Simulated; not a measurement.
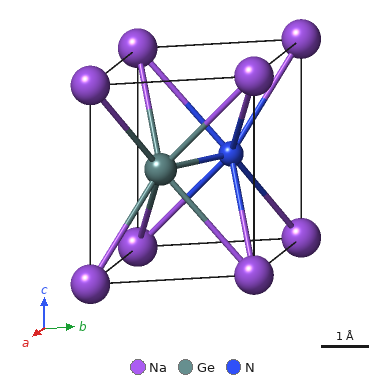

The figure gives a ball-and-stick picture of the atoms, viewed slightly off an axis. The outline marks the conventional unit cell. Cell: a = 3.62 Å, b = 3.62 Å, c = 4.39 Å, α = 90.00°, β = 90.00°, γ = 120.00°.

Its origin is a structure type filled with these elements by a generator (whether the compound takes this form wasn't checked). Earlier steps of the study, as a rule a relaxation of our own, may have changed the cell and positions, so they can lie some per cent off the listed ones. It was run through an electronic-structure code as a DFT input.

What structure is drawn here?

Answer. Chemical formula NaGeN. It is primitive hexagonal, space group P-6m2 (No. 187). Atoms per cell: 3 (1 Na, 1 Ge, 1 N). Taking every contact within bonding distance, one finds Na 12, Ge 9 and N 9.

Method: DFT PBE, scalar-relativistic, plane waves, PAW; wavefunction cutoff 420 eV, a 12×12×10 k-point grid, Gaussian smearing of 0.1 eV, no spin polarisation.

Does it come out as a metal, or with a gap?

Answer. A metal: bands cross the Fermi level.

What are the atomic charges by Bader's partition?

Answer. Na +0.80 e; Ge +0.54 e; N -1.35 e.

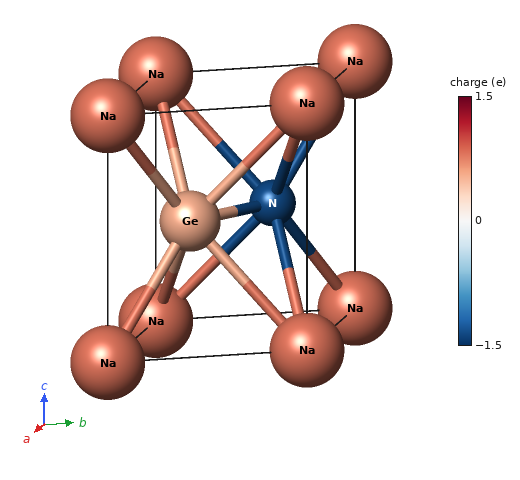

The atoms coloured by those charges. The run's cell of 3 atoms is drawn.

Does this geometry sit at a stationary point of the energy?

Answer. Yes. All forces vanish to within 0.01 eV/Å. The pressure is 0.0 GPa, close to zero.

Cost: the PBE single point behind this (3 atoms in its input) took 1.7 min of wall time on one thread of Intel Xeon at 2.5 GHz (Skylake/Cascade Lake), with a peak memory of 0.44 GiB. The command was `dft run input.yaml --threads 1 --pin off --max-ram 2560MiB --backend cpu --events-out ev --progress --plain --runs-dir out`. The host was shared, and the program was a development build.
